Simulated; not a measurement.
# Atoms in EuZn

EuZn, cubic, space group Pm3̄m (No. 221), with a = 3.651 Å. Cell and atoms were relaxed with PBEsol.

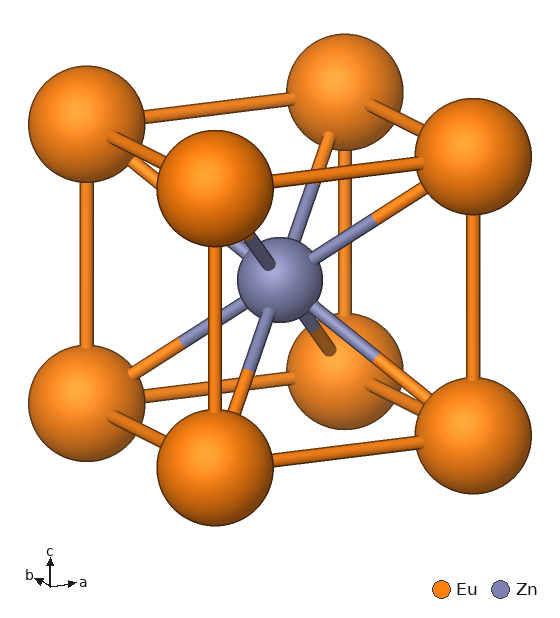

Each Eu has eight Zn and six Eu neighbours, eight at 3.16 Å and six at 3.65 Å. Around each Zn lie eight Eu, at the corners of a regular cube, 3.16 Å away.

With 1 formula unit in a cell of 48.7 Å³ the density is 7.41 g/cm³.

Measured cost: 3.4 s on 8 threads of Intel Xeon Platinum 8488C (Sapphire Rapids), shared host (cell relaxation, PBEsol, spin-polarised, EuZn, 2 atoms, k-mesh 12×12×12, cutoff 420 eV).
